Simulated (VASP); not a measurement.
# Electron bands of TiC

Khamrabaevite (TiC), cubic, space group Fm3̄m (No. 225), with a = 4.265 Å. The bands below were taken from an LDA calculation by VASP (11 × 11 × 11 k-points). Zero is the Fermi level.

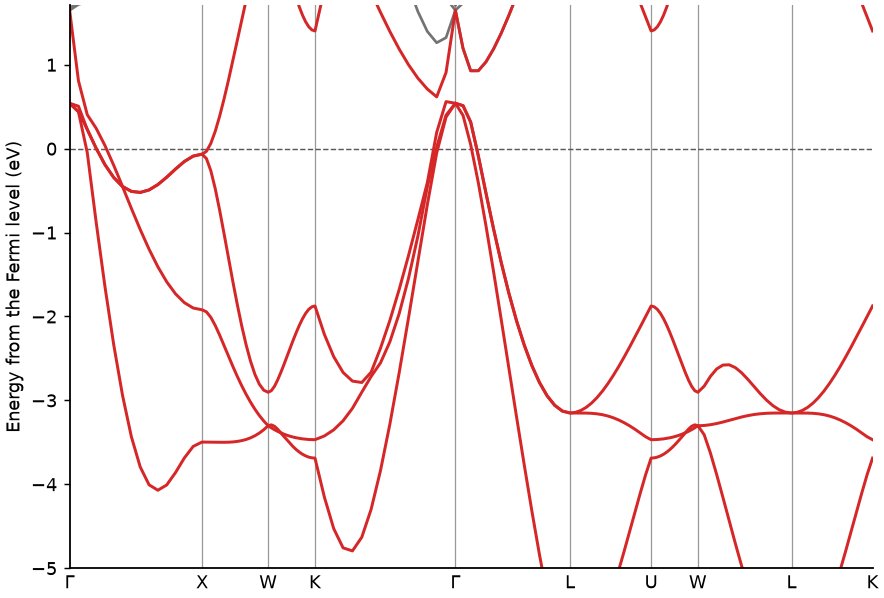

There is no gap: four bands pass through the Fermi level on the path. The lowest of them runs from −6.14 eV at L to 0.54 eV at Γ. Another, higher up, runs from −3.47 eV at K and U to 0.54 eV at Γ.

Cost of the run (VASP, SCF and bands, LDA, TiC, 2 atoms, k-mesh 11×11×11, cutoff 520 eV): 9.2 s of wall time on 2 MPI ranks of Intel Xeon 6975P-C (Granite Rapids), shared host.
